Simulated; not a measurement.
# TiSb2: Wannier runs under varied settings

Aim: run 2 Wannier inputs for TiSb2 as typed, and read from each log whether it ends well.

Program: an electronic-structure code. Level of theory: plane waves, PAW; the settings change from run to run, as each input shows. These are calculated values, not measurements.

**1. Starting point**

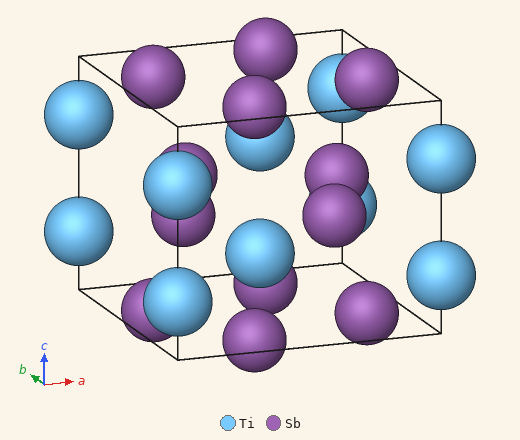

The starting structure, seen slightly off an axis (titanium blue, antimony purple). Atoms on the faces are drawn again on the opposite ones. The cell drawn here is the conventional one, which holds 2 of the cells typed in the input.

Structure file:

```cif
data_structure
_symmetry_space_group_name_H-M 'I4/mcm'
_symmetry_Int_Tables_number 140
_cell_length_a 6.7107
_cell_length_b 6.7107
_cell_length_c 5.7729
_cell_angle_alpha 90.000
_cell_angle_beta 90.000
_cell_angle_gamma 90.000
_cell_volume 259.97
loop_
_atom_site_label
_atom_site_type_symbol
_atom_site_symmetry_multiplicity
_atom_site_Wyckoff_symbol
_atom_site_fract_x
_atom_site_fract_y
_atom_site_fract_z
_atom_site_occupancy
Ti1 Ti 4 a 0.00000 0.00000 0.25000 1
Sb1 Sb 8 h 0.15171 0.65171 0.00000 1
```

Cell and atoms come from an earlier r2SCAN relaxation. No spin polarisation is used.

**2. Input 1**

input.yaml

```yaml
crystal:
  lattice:
    - [-3.3553281622, 3.3553281622, 2.8864712006]
    - [3.3553281622, -3.3553281622, 2.8864712006]
    - [3.3553281622, 3.3553281622, -2.8864712006]
  atoms:
    - { symbol: Ti, position: [0.25, 0.25, 0.0] }
    - { symbol: Ti, position: [0.75, 0.75, 0.0] }
    - { symbol: Sb, position: [0.651705365, 0.151705365, 0.8034107301] }
    - { symbol: Sb, position: [0.151705365, 0.348294635, 0.5] }
    - { symbol: Sb, position: [0.348294635, 0.848294635, 0.1965892699] }
    - { symbol: Sb, position: [0.848294635, 0.651705365, 0.5] }
kpoints:
  mp_grid: { grid: [4, 4, 4] }
  band_path:
    path:
      - [[0.0, 0.0, 0.0], [-1.581366924012e-17, 1.581366924012e-17, 0.5], [-0.5, 0.5, 0.5], [0.0, 0.0, 0.0], [0.4350139443657, 0.4350139443657, -0.4350139443657]]
      - [[-0.4350139443657, 0.5649860556343, 0.4350139443657], [-0.5, 0.5, 0.5]]
      - [[-1.581366924012e-17, 1.581366924012e-17, 0.5], [0.25, 0.25, 0.25], [1.230843529024e-18, 0.5, -1.230843529024e-18], [0.0, 0.0, 0.0]]
    npoints: 10
hamiltonian:
  xc: pbe
scf:
  occupations: { method: fermi_dirac, width: 0.02 }
  n_extra_bands: 24
output:
  forces: false
  stress: false
  eigenvalues: true
  wannier:
    kmesh: [4, 4, 4]
    projections:
      - { species: Sb, l: s, shell: 5 }
      - { species: Sb, l: p, shell: 5 }
      - { species: Ti, l: s, shell: 4 }
      - { species: Ti, l: p, shell: 4 }
    minimise: true
    write_hr: true
    conv_tol: 1.0e-08
    max_iter: 3000
    disentanglement: { window: [-11.87, 30.13], frozen_window: [6.13, 15.63] }
  write_density: true
  write_potential: true
  elf: true
  volumetric_format: npy
```

On the command line:

```
dft run input.yaml --threads 4 --pin off --max-ram 5529MiB --backend cpu --events-out ev --progress --plain --runs-dir out
```

Output:

```text
Warning: RAYON_NUM_THREADS=4 ignored (pool sized by the plan → 4); use --threads N
Ti: the file doesn't list 4p, so it is added from the neutral free atom; the dataset's partial waves leave at most 1.9e-3 of an orbital's norm unspanned inside its sphere
scf.n_extra_bands = 24 over 42 filled bands (N_el = 84.0): the run solves 66 bands
Engine: dft, x86_64-unknown-linux-gnu
Pseudopotentials: kind: paw
Pseudopotential: Ti, paw, valence charge 12, recommended cutoff 420 eV (normal), Ti.paw
Pseudopotential: Sb, paw, valence charge 15, recommended cutoff 420 eV (normal), Sb.paw
Functional definition: PBE
  parameter kappa = 0.804
  parameter beta = 0.06672455060314922
  exchange = pbe_x(kappa = kappa, mu = beta*pi^2/3)
  correlation = pbe_c(beta = beta)
Crystal: 6 atoms, lattice volume = 129.986 Å³
Basis set: ecut = 420 eV, 2529 PW (Γ)
Bands: 66, of which v1, the nominal top of the filled ones, is band 42 counted from 1 (41 counted from 0)
Symmetry: 16 space group operations
Space group: I4/mcm (ITA 140), of the structure as read, at distance tolerance 5.1e-5 Å
k-points: 13 of 64
Non-local potential: Ti, projectors of the file, l = 0: 3, l = 1: 2, l = 2: 3, l = 3: 1
Non-local potential: Sb, projectors of the file, l = 0: 2, l = 1: 2, l = 2: 2, l = 3: 2
PAW form: soft (Blöchl's): semilocal exchange-correlation on the pseudo side does not see the compensation charge
PAW one-centre angular grid: Ti, 590 points (default); XC on 64 Gauss nodes
PAW one-centre angular grid: Sb, 590 points (default); XC on 64 Gauss nodes
Initial density: superposition of atomic densities (neutral atoms: chi_scale 0, normalization atom), corrected by the library's trained network
Initial wavefunctions: pseudopotential atomic-orbital guess
Functional: x = pbe(κ = 0.804, μ = 0.2195149727645171), c = pbe(β = 0.06672455060314922)
SCF iter   1: F=—  HF=-30939.623202 eV  |F-HF|=—  |Δ(HF+E_count)|=         —  Δρ=4.42e-3  dr2=1.68e-2  ethr=1.77e-3  ⟨swp⟩=6.0  Hψ=3832  notcnv=0  defer=79
preconditioner: auto → Resta (q_TF=auto, 2.537 Å⁻¹)  ε∞=4.0  [insulator: Δε(μ)=0.230 eV  Ē_g=9.915 eV  σ=0.020 eV  W_gap=0.75  n_scr=34 (ndim 8)  ℏωp=17.2 eV  f_vac=0.000  D(μ)=1.19/eV (n_scr^D=0)  ε∞_Penn≈4.0]
SCF iter   2: F=—  HF=-30939.623400 eV  |F-HF|=—  |Δ(HF+E_count)|=   1.98e-4  Δρ=2.46e-3  dr2=5.42e-3  ethr=2.00e-5  ⟨swp⟩=2.0  Hψ=1119  notcnv=0  defer=196
SCF iter   3: F=—  HF=-30939.624047 eV  |F-HF|=—  |Δ(HF+E_count)|=   6.46e-4  Δρ=1.76e-4  dr2=2.86e-5  ethr=6.45e-6  ⟨swp⟩=2.0  Hψ=875  notcnv=0  defer=196
SCF iter   4: F=—  HF=-30939.624055 eV  |F-HF|=—  |Δ(HF+E_count)|=   8.68e-6  Δρ=5.40e-5  dr2=2.57e-6  ethr=3.41e-8  ⟨swp⟩=2.6  Hψ=1124  notcnv=0  defer=196
SCF iter   5: F=—  HF=-30939.624055 eV  |F-HF|=—  |Δ(HF+E_count)|=   4.97e-8  Δρ=1.32e-5  dr2=1.70e-7  ethr=3.06e-9  ⟨swp⟩=2.0  Hψ=1085  notcnv=0  defer=196
SCF iter   6: F=-30939.624055 eV  HF=-30939.624055 eV  |F-HF|=1.16e-10  |Δ(HF+E_count)|=   5.61e-8  Δρ=2.43e-6  dr2=6.60e-9  ethr=1.19e-10  ⟨swp⟩=11.9  Hψ=3751  notcnv=0
SCF 1 converged in 6 iterations: F = -30939.624055 eV  dr2 = 6.60e-9
NSCF: frozen V_eff on 83 k-points
NSCF: frozen V_eff on 17 k-points
the Wannier pass solved 17 of the 64 points of its mesh, and has the states at the others by symmetry: states obtained by the crystal's operations at points that were solved too leave a residual of 2.93e-13 eV (read by the count's bands and the next), within 8.33e-6 eV
NSCF: frozen V_eff on 17 k-points
the Wannier pass solved 17 of the 64 points of its mesh, and has the states at the others by symmetry: states obtained by the crystal's operations at points that were solved too leave a residual of 7.33e-13 eV (read by the count's bands and the next), within 8.33e-6 eV
SCF converged after 6 iterations
Free energy (F): -30939.624055 eV
Harris-Foulkes:  -30939.624055 eV  (|F-HF|=1.16e-10)
Internal energy: -30939.622531 eV  (E = F + TS)
E sigma→0 (E₀):  -30939.623293 eV
Entropy (-TS):   -0.001525 eV (-0.254 meV/atom)
Fermi energy:    13.592134 eV
--- Per-component energies (eV) ---
  E_band       = -778.664777
  E_kinetic    = 1379.809812
  E_local      = -7059.797830  (includes V_loc(G=0)·N_el)
  E_nonlocal   = 1471.023706
  E_hartree    = 3197.141101
  E_xc         = -752.296295
  E_vxc        = -634.174978  (∫ρ·V_xc dr)
  E_paw        = -20402.685551  (= ΣΔE_a)
  E_vpaw       = -2329.803179  (= ΣTr[D̂ρ^β])
  E_aug_tail   = 0.000240  (compensation charges beyond the density's cutoff)
  E_ewald      = -8772.817714
  E_smearing   = -0.001525  (= −TS)
  E_closure    = -0.000000  (closes the sum)
  Σ components = -30939.624055   (vs F -30939.624055, Δ=0.00e0)
--- Band table (eV; the first three rows and the last of 13) ---
  k-point 0: bands = ["-43.4645", "-43.4196", "-19.8709", "-19.7917", "-19.7917", "-19.7458", "-19.7458", "-19.4851", "-15.5803", "-15.5738", "-15.5324", "-15.4891", "-15.4891", "-15.4870", "-15.4849", "-15.4849", "-15.4653", "-15.4386", "-15.4335", "-15.4335", "-15.4335", "-15.4335", "-15.4285", "-15.4266", "-15.4202", "-15.4022", "-15.3810", "-15.3810", "0.8605", "4.8025", "5.7711", "5.7711", "8.8603", "9.5283", "9.5283", "9.8573", "10.0457", "10.6007", "10.6007", "11.1568", "11.9001", "12.6603", "13.9261", "14.3639", "14.9315", "14.9315", "15.3550", "15.3550", "15.4124", "15.9424", "17.1686", "17.1686", "17.5092", "18.1126", "18.5603", "19.3256", "20.8352", "20.8352", "23.1748", "23.4615", "23.5318", "24.0295", "24.6279", "24.8842", "24.8842", "25.1177"]
  k-point 1: bands = ["-43.4644", "-43.4196", "-19.8716", "-19.7932", "-19.7910", "-19.7470", "-19.7454", "-19.4856", "-15.5838", "-15.5758", "-15.5421", "-15.5001", "-15.4902", "-15.4821", "-15.4819", "-15.4684", "-15.4590", "-15.4454", "-15.4373", "-15.4367", "-15.4312", "-15.4281", "-15.4236", "-15.4220", "-15.4181", "-15.4098", "-15.3823", "-15.3783", "1.2447", "4.3416", "4.8986", "5.8222", "9.0564", "9.2312", "9.6934", "9.8199", "10.0566", "11.0723", "11.5313", "11.7118", "11.8764", "12.3647", "14.2480", "14.5183", "15.0515", "15.2798", "15.3259", "15.4015", "15.6735", "16.0075", "16.4898", "16.6179", "17.4642", "18.1934", "18.2062", "18.5696", "21.6645", "21.7791", "22.0590", "22.2518", "23.3596", "23.4515", "23.6124", "23.8859", "24.5329", "25.0470"]
  k-point 2: bands = ["-43.4644", "-43.4196", "-19.8723", "-19.7948", "-19.7904", "-19.7481", "-19.7449", "-19.4860", "-15.5873", "-15.5760", "-15.5504", "-15.5020", "-15.4912", "-15.4835", "-15.4799", "-15.4612", "-15.4478", "-15.4459", "-15.4458", "-15.4378", "-15.4310", "-15.4280", "-15.4189", "-15.4164", "-15.4163", "-15.4119", "-15.3841", "-15.3780", "1.9557", "3.2545", "4.5180", "5.8744", "8.8685", "9.6706", "9.7778", "9.9328", "10.5518", "10.9735", "11.1406", "11.6214", "12.8273", "12.9212", "13.8450", "14.2480", "14.6310", "15.3719", "15.4717", "15.4957", "16.0847", "16.5617", "16.8546", "17.0550", "17.2624", "18.3465", "18.4809", "18.6449", "19.6433", "20.0902", "21.1021", "21.1515", "23.0845", "23.2375", "24.3451", "24.5122", "24.6021", "25.5554"]
  k-point 12: bands = ["-43.4643", "-43.4196", "-19.8737", "-19.7935", "-19.7935", "-19.7472", "-19.7472", "-19.4869", "-15.5903", "-15.5849", "-15.5582", "-15.5306", "-15.4722", "-15.4722", "-15.4642", "-15.4642", "-15.4493", "-15.4493", "-15.4455", "-15.4303", "-15.4303", "-15.4301", "-15.4133", "-15.4130", "-15.4117", "-15.4070", "-15.3856", "-15.3856", "3.0940", "3.8852", "3.8852", "4.0865", "7.4937", "7.8200", "10.3898", "10.3898", "11.1250", "11.6135", "12.8166", "13.0005", "13.0806", "14.1274", "14.1274", "14.1927", "14.2960", "15.4992", "15.4992", "15.7678", "15.7678", "16.0900", "16.8385", "16.8385", "17.0774", "17.3348", "19.0761", "19.8928", "21.3651", "21.3672", "21.3672", "21.7239", "21.7239", "22.1451", "23.3263", "23.7719", "23.7756", "23.7756"]
Error: a combination of the trial orbitals is all but absent from the optimal subspace at ik = 0: its weight there is 5.3e-15 of the largest combination's or less, which the computation cannot tell from zero, so that the projections give no starting gauge (the trial orbitals are those of output.wannier.projections, and ik = 0 is k-point 1 of the .win and .amn files); move output.wannier.disentanglement.frozen_window, whose bands are always kept in the subspace
```

Run time: 37 s. Hardware: 4 threads of AMD EPYC 7R43 (Zen 3), shared host; peak memory 0.76 GiB.

What is wrong: It ended in an error. Some combination of the trial orbitals has almost no weight, at one k point, in the states chosen from the window. To mend it, choose trial orbitals that match the bands, or move the windows as the message advises.

**3. Input 2**

input.yaml: that of step 2 with these lines changed.

```diff
@@ -24,3 +24,3 @@
   occupations: { method: fermi_dirac, width: 0.02 }
-  n_extra_bands: 24
+  n_extra_bands: 14
 output:
@@ -31,7 +31,3 @@
     kmesh: [4, 4, 4]
-    projections:
-      - { species: Sb, l: s, shell: 5 }
-      - { species: Sb, l: p, shell: 5 }
-      - { species: Ti, l: s, shell: 4 }
-      - { species: Ti, l: p, shell: 4 }
+    projections: [{ species: Ti, l: f }]
     minimise: true
@@ -39,7 +35,3 @@
     conv_tol: 1.0e-08
-    max_iter: 3000
+    max_iter: 1000
     disentanglement: { window: [-11.87, 30.13], frozen_window: [6.13, 15.63] }
-  write_density: true
-  write_potential: true
-  elf: true
-  volumetric_format: npy
```

On the command line:

```
dft run input.yaml --threads 4 --pin off --max-ram 5529MiB --backend cpu --events-out ev --progress --plain --runs-dir out
```

Output:

```text
Error: inconsistent input (output.wannier.projections): the file of Ti doesn't list 4f, and it can't be added: PBE doesn't bind the shell 4f of the free atom, whose level lies at +1.05 eV. Type an atom or ion with it (hamiltonian.pseudopotentials.projection_atoms), take another file or name another shell
```

Run time: 0.12 s. Hardware: 4 threads of AMD EPYC 7R43 (Zen 3), shared host; peak memory 0.1 GiB.

What is wrong: Refused before any calculation. F orbitals are asked of an element that binds none here. To mend it, project on valence shells.

**4. How the runs ended**

```tsv
input	settings	ended	fault	time
1	PBE, 24 functions, 4×4×4, window -11.87 to 30.13 eV, frozen 6.13 to 15.63 eV	stopped by an error	some combination of the trial orbitals has almost no weight, at one k point, in the states chosen from the window	37 s
2	PBE, 14 functions, 4×4×4, window -11.87 to 30.13 eV, frozen 6.13 to 15.63 eV	refused	f orbitals are asked of an element that binds none here	0.12 s
```

1 stopped by an error, 1 refused. No run passed without a fault or warning, so no result is quoted.
